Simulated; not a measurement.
**AlH₂F (triplet): one geometry, many settings at a displaced geometry (v1)**

Aim: run AlH₂F (triplet) at one geometry under a spread of methods and options, and see what each costs and gives.

The runs use an electronic-structure code, Gaussian basis; the settings change from run to run.

44 further runs of the same task are left out: 16 for a known fault of the program, 11 that didn't finish, 17 set aside as unsound or not needed. Runs told in other sessions of the task aren't counted.

### 1 The system

The geometry is a PBE0/def2-TZVP stationary point (not a proven minimum) with its atoms shifted at random (size 0.040 Å).

4 atoms, charge 0, spin multiplicity 3.

Atoms are counted from 1 here; the program's logs count them from 0.

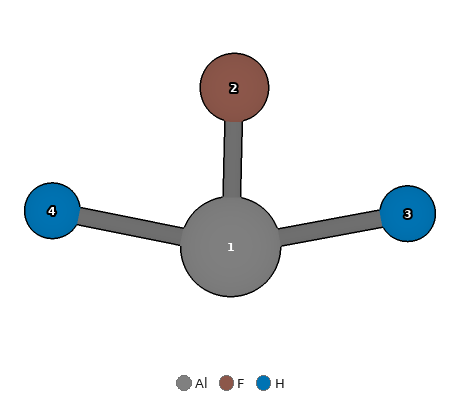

The structure; aluminium grey, fluorine brown, hydrogen blue; atoms are numbered from 1 in the order of the file.

Coordinates:

```xyz
4
charge 0, multiplicity 3
Al    0.0005    0.0059    0.6801
F    -0.0003   -0.0102   -0.9996
H     0.0476   -1.8517    0.3027
H    -0.0551    1.8871    0.3325
```

### 2 HF (ROHF)/def2-SVP

in.yaml reads:

```yaml
crystal:
  periodic: [false, false, false]
  atoms:
    - {symbol: Al, position_ang: [0.000509, 0.005896, 0.680112]}
    - {symbol: F, position_ang: [-0.000325, -0.010247, -0.999599]}
    - {symbol: H, position_ang: [0.047639, -1.851741, 0.302731]}
    - {symbol: H, position_ang: [-0.055137, 1.887053, 0.332534]}
basis:
  gaussian: {orbitals: def2-SVP, fitting: {mean_field: def2-universal-jkfit}}
magnetization: {spin_polarized: false, initial_magnetization: 2}
hamiltonian: {xc: hf}
output: {orbitals: {seedname: orbitals}}
```

Command:

```
dft run in.yaml --threads 1 --pin off --events-out ev --progress --plain --max-ram 2393MiB
```

The log of the run:

```text
Functional definition: HF
  name "HF"
  cite "Fock, Z. Phys. 61, 126 (1930) doi:10.1007/BF01340294"
  parent pbe
  exchange = exact_x
  correlation = 0
241 factors; integrals over basis functions are off by at most 4.8e-1 eV
mean field evaluation 1: about -9310.4616 eV, gradient 2.8e1 eV
mean field evaluation 2: about -9311.2615 eV, gradient 2.4e1 eV
mean field evaluation 4: about -9312.4444 eV, gradient 1.3e0 eV
mean field evaluation 8: about -9312.4964 eV, gradient 1.2e-5 eV
mean field evaluation 16: about -9312.3756 eV, gradient 4.9e-1 eV
mean field evaluation 32: about -9312.3719 eV, gradient 1.0e0 eV
mean field -9312.49635701 eV, -342.2279288835 hartree, gradient 1.2e-5 eV, S^2 2.000000; 0 other end points of the search recorded, 0 dependent functions left out
reference -9312.49635701 eV, -342.2279288835 hartree; 13, 11 occupied and 29, 31 virtual orbitals, 241 factors
Total energy: -9312.49635701 eV, -342.2279288835 hartree
```

Wall time 0.21 s (1 thread of Arm Neoverse V2, shared host).

### 3 HF (UHF)/cc-pVDZ

Changes to in.yaml since step 2:

```diff
@@ -8,5 +8,5 @@
 basis:
-  gaussian: {orbitals: def2-SVP, fitting: {mean_field: def2-universal-jkfit}}
-magnetization: {spin_polarized: false, initial_magnetization: 2}
+  gaussian: {orbitals: cc-pVDZ}
+magnetization: {spin_polarized: true, initial_magnetization: 2}
 hamiltonian: {xc: hf}
-output: {orbitals: {seedname: orbitals}}
+output: {forces: true, orbitals: {seedname: orbitals}}
```

The command is unchanged.

The log of the run (excerpt; [...] marks lines left out):

```text
Functional definition: HF
  name "HF"
  cite "Fock, Z. Phys. 61, 126 (1930) doi:10.1007/BF01340294"
  parent pbe
[...]
395 factors; integrals over basis functions are off by at most 1.3e-3 eV
[...]
mean field -9317.14604801 eV, -342.3988018761 hartree, gradient 7.6e-6 eV, S^2 2.039272; 1 other end points of the search recorded, 0 dependent functions left out
[...]
reference -9317.14604801 eV, -342.3988018761 hartree; 13, 11 occupied and 29, 31 virtual orbitals, 395 factors
Total energy: -9317.14604801 eV, -342.3988018761 hartree
Atom 0 at     0.000509     0.005896     0.680112 Å, force    -0.023530     1.214751     0.634187 eV/Å
Atom 1 at    -0.000325    -0.010247    -0.999599 Å, force     0.011785    -0.356723    -0.563277 eV/Å
Atom 2 at     0.047639    -1.851741     0.302731 Å, force     0.024580    -1.148488    -0.282434 eV/Å
Atom 3 at    -0.055137     1.887053     0.332534 Å, force    -0.012834     0.290461     0.211523 eV/Å
Dipole moment:     0.003402    -0.160218     0.323869 e Å
```

Run time: 0.66 s. Hardware: 1 thread of Arm Neoverse V2, shared host.

From the report: ⟨S²⟩ of the determinant 2.039 (pure triplet: 2.00).

### 4 NEVPT2(4,4)/cc-pVDZ

in.yaml reads:

```yaml
crystal:
  periodic: [false, false, false]
  atoms:
    - {symbol: Al, position_ang: [0.000509, 0.005896, 0.680112]}
    - {symbol: F, position_ang: [-0.000325, -0.010247, -0.999599]}
    - {symbol: H, position_ang: [0.047639, -1.851741, 0.302731]}
    - {symbol: H, position_ang: [-0.055137, 1.887053, 0.332534]}
basis:
  gaussian: {orbitals: cc-pVDZ, point_charges: [{charge: 1.00, position_ang: [3.975, -0.228, -0.436]}]}
magnetization: {spin_polarized: false, initial_magnetization: 2}
correlation: {method: sc_nevpt2, electrons: outside_noble_gas, active_space: {window: {electrons: 4, orbitals: 4}}}
output: {forces: true}
```

The command is unchanged.

The log of the run (excerpt; [...] marks lines left out):

```text
Functional definition: HF
  name "HF"
  cite "Fock, Z. Phys. 61, 126 (1930) doi:10.1007/BF01340294"
  parent pbe
[...]
395 factors; integrals over basis functions are off by at most 1.3e-3 eV
[...]
mean field -9316.96459718 eV, -342.3921336808 hartree, gradient 6.5e-6 eV, S^2 2.000000; 0 other end points of the search recorded, 0 dependent functions left out
reference -9316.96459718 eV, -342.3921336808 hartree; 13, 11 occupied and 29, 31 virtual orbitals, 395 factors
state -9317.56047244 eV, -342.4140316929 hartree
state -9317.56047244 eV, -342.4140316929 hartree; corrected -9323.92531568 eV, -342.6479353676 hartree
state -9317.54547905 eV, -342.4134806959 hartree
state -9317.54547905 eV, -342.4134806959 hartree; corrected -9323.92279481 eV, -342.6478427274 hartree
state -9317.56047244 eV, -342.4140316929 hartree; corrected -9323.92531568 eV, -342.6479353676 hartree
[...]
Total energy: -9323.92531568 eV, -342.6479353676 hartree
Atom 0 at     0.000509     0.005896     0.680112 Å, force    -0.063739    -0.445670     1.074884 eV/Å
Atom 1 at    -0.000325    -0.010247    -0.999599 Å, force     0.159648     0.242822    -0.997163 eV/Å
Atom 2 at     0.047639    -1.851741     0.302731 Å, force     0.016059    -0.529460     0.115310 eV/Å
Atom 3 at    -0.055137     1.887053     0.332534 Å, force    -0.060291     0.749139    -0.140279 eV/Å
Dipole moment:    -0.315941     0.096131     0.338252 e Å
```

It took 1.3 s on 1 thread of Arm Neoverse V2, shared host.

From the report: 36 determinants; active occupations 1.95, 1.02, 0.98, 0.05.

### 5 BCCD on ROHF/cc-pVDZ

in.yaml reads:

```yaml
crystal:
  periodic: [false, false, false]
  atoms:
    - {symbol: Al, position_ang: [0.000509, 0.005896, 0.680112]}
    - {symbol: F, position_ang: [-0.000325, -0.010247, -0.999599]}
    - {symbol: H, position_ang: [0.047639, -1.851741, 0.302731]}
    - {symbol: H, position_ang: [-0.055137, 1.887053, 0.332534]}
basis:
  gaussian: {orbitals: cc-pVDZ}
magnetization: {spin_polarized: false, initial_magnetization: 2}
correlation: {method: bccd, electrons: valence}
scf: {lower_state_search: off}
```

Launched as before.

The log of the run (excerpt; [...] marks lines left out):

```text
Functional definition: HF
  name "HF"
  cite "Fock, Z. Phys. 61, 126 (1930) doi:10.1007/BF01340294"
  parent pbe
[...]
395 factors; integrals over basis functions are off by at most 1.3e-3 eV
[...]
mean field -9316.93396153 eV, -342.3910078414 hartree, gradient 7.2e-6 eV, S^2 2.000000; 0 other end points of the search recorded, 0 dependent functions left out
6 core orbitals not correlated: weight in the atoms' cores, before any rotation towards them, 1.000 or more for the frozen orbitals, at most 0.000 for the correlated occupied ones
reference -9316.93396153 eV, -342.3910078414 hartree; 7, 5 occupied and 29, 31 virtual orbitals, 395 factors
second order -6.77943518 eV of doubles, -0.11704387 eV of singles
cycle   1  -7.06414072 eV  change   -1.7e-1 eV  update   1.0e-1
[...]
cycle  16  -7.44990584 eV  change    3.2e-6 eV  update   8.4e-6
Total energy: -9324.38386736 eV, -342.6647868313 hartree
Checks for a lower state left out: stability, starts, cluster_reference, orbital_swaps, neighbouring_geometries, increment
```

Run time: 0.87 s. Hardware: 1 thread of Arm Neoverse V2, shared host.

From the report: correlation -7.4499 eV; largest double amplitude 0.12.

### 6 MP2 on ROHF/cc-pVDZ

Changes to in.yaml since step 5:

```diff
@@ -10,3 +10,2 @@
 magnetization: {spin_polarized: false, initial_magnetization: 2}
-correlation: {method: bccd, electrons: valence}
-scf: {lower_state_search: off}
+correlation: {method: mp2, electrons: valence}
```

Same command.

The log of the run (excerpt; [...] marks lines left out):

```text
Functional definition: HF
  name "HF"
  cite "Fock, Z. Phys. 61, 126 (1930) doi:10.1007/BF01340294"
  parent pbe
[...]
395 factors; integrals over basis functions are off by at most 1.3e-3 eV
[...]
mean field -9316.93396153 eV, -342.3910078414 hartree, gradient 7.2e-6 eV, S^2 2.000000; 2 other end points of the search recorded, 0 dependent functions left out
[...]
6 core orbitals not correlated: weight in the atoms' cores, before any rotation towards them, 1.000 or more for the frozen orbitals, at most 0.000 for the correlated occupied ones
reference -9316.93396153 eV, -342.3910078414 hartree; 7, 5 occupied and 29, 31 virtual orbitals, 395 factors
second order -6.77943518 eV of doubles, -0.11704387 eV of singles
Total energy: -9323.83044058 eV, -342.6444487720 hartree
```

Run time: 0.57 s. Hardware: 1 thread of Arm Neoverse V2, shared host.

### 7 BCCD(T) on UHF/cc-pVDZ

Changes to in.yaml since step 6:

```diff
@@ -9,3 +9,4 @@
   gaussian: {orbitals: cc-pVDZ}
-magnetization: {spin_polarized: false, initial_magnetization: 2}
-correlation: {method: mp2, electrons: valence}
+magnetization: {spin_polarized: true, initial_magnetization: 2}
+correlation: {method: bccd_t, electrons: valence}
+scf: {lower_state_search: full}
```

Same command.

The log of the run (excerpt; [...] marks lines left out):

```text
Functional definition: HF
  name "HF"
  cite "Fock, Z. Phys. 61, 126 (1930) doi:10.1007/BF01340294"
  parent pbe
[...]
395 factors; integrals over basis functions are off by at most 1.3e-3 eV
[...]
mean field -9317.14604801 eV, -342.3988018761 hartree, gradient 8.6e-6 eV, S^2 2.039272; 11 other end points of the search recorded, 0 dependent functions left out
determinant -9317.14604801 eV, -342.3988018761 hartree, with singles and doubles -9324.40565852 eV, -342.6655876416 hartree
determinant -9315.13850517 eV, -342.3250260372 hartree, with singles and doubles -9322.74612309 eV, -342.6046008393 hartree
determinant -9314.54575719 eV, -342.3032429508 hartree, with singles and doubles -9322.14671231 eV, -342.5825728994 hartree
6 core orbitals not correlated: weight in the atoms' cores, before any rotation towards them, 1.000 or more for the frozen orbitals, at most 0.000 for the correlated occupied ones
reference -9317.14604801 eV, -342.3988018761 hartree; 7, 5 occupied and 29, 31 virtual orbitals, 395 factors
second order -6.72181024 eV of doubles, -0.00000000 eV of singles
cycle   1  -7.23911261 eV  change    2.0e-2 eV  update   1.8e-2
[...]
cycle  13  -7.23791717 eV  change   -3.7e-6 eV  update   9.1e-6
perturbative correction -0.19565316 eV, -0.0071901210 hartree
Total energy: -9324.57961834 eV, -342.6719805469 hartree
```

Run time: 2.6 s. Hardware: 1 thread of Arm Neoverse V2, shared host.

From the report: ⟨S²⟩ of the determinant 2.039 (pure triplet: 2.00); correlation -7.4336 eV; largest double amplitude 0.12.

### 8 All runs side by side

Where basis and cores are those of an earlier UCCSDT(Q)/cc-pVDZ run (-9324.6165 eV), and the records show the same count of frozen orbitals and kind of state, the miss against it is given; a blank cell means that this couldn't be shown.

```
                                      level         correlated  functions  energy (eV)  from UCCSDT(Q) (meV)    time
                         HF (ROHF)/def2-SVP                            42   -9312.4964                        0.21 s
                           HF (UHF)/cc-pVDZ                            42   -9317.1460                7470.4  0.66 s
NEVPT2(4,4)/cc-pVDZ (beside a point charge)  outside noble gas         42   -9323.9253                         1.3 s
                       BCCD on ROHF/cc-pVDZ            valence         42   -9324.3839                 232.6  0.87 s
                        MP2 on ROHF/cc-pVDZ            valence         42   -9323.8304                 786.0  0.57 s
                     BCCD(T) on UHF/cc-pVDZ            valence         42   -9324.5796                  36.9   2.6 s
```

### 9 Summary of results

| quantity | value |
| --- | --- |
| runs | 6 |
| quickest | HF (ROHF)/def2-SVP, 0.21 s |
| slowest | BCCD(T) on UHF/cc-pVDZ, 2.6 s |

In words: Total energies in different bases, with other cores or another treatment of relativity can't be set against each other. BCCD(T) on UHF/cc-pVDZ took 13 times as long as HF (ROHF)/def2-SVP; the jobs differ in more than the method. Among the correlated runs with a miss given, it spans +37 to +786 meV. Hartree-Fock, CASSCF and CASCI lack dynamic correlation by design.
